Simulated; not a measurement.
# Magnetic order in a calculation of EuAl₄

EuAl₄ (space group I4/mmm, No. 139). Collinear spins, PBEsol+U. Red arrows stand for moments up, blue ones for moments down; the arrows' direction in space is only a way to draw them. Other atoms are drawn small. Thin lines mark a cell that repeats in the calculation.

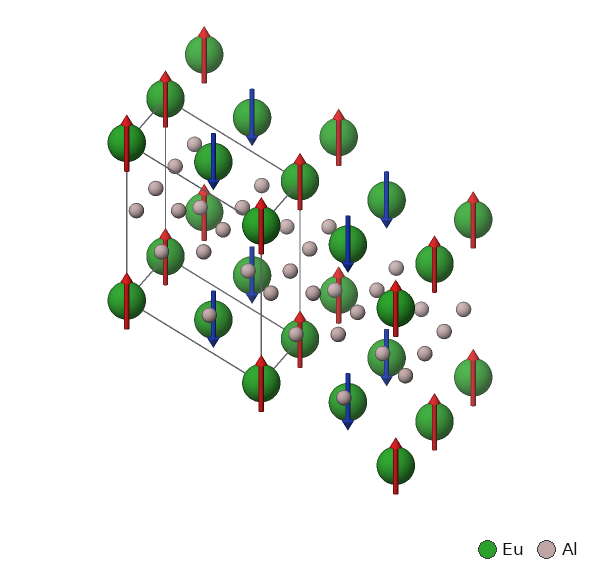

The Eu atoms carry 6.93 μB each, as the program attributes them to the atoms. Counted once each, as many moments point up as down, so the order is antiferromagnetic; the picture shows some atoms more than once. Seen from any one Eu atom, all four Eu at 4.34 Å are antiparallel; all four Eu at 6.13 Å are parallel; of the 8 Eu at 6.38 Å, 4 are parallel and 4 antiparallel. One run doesn't tell whether another order has a lower energy.

Run time: 58 s on 4 threads of Arm Neoverse V1, shared host (SCF, PBEsol+U, spin-polarised, EuAl4, 10 atoms, k-mesh 14×14×7, cutoff 420 eV).
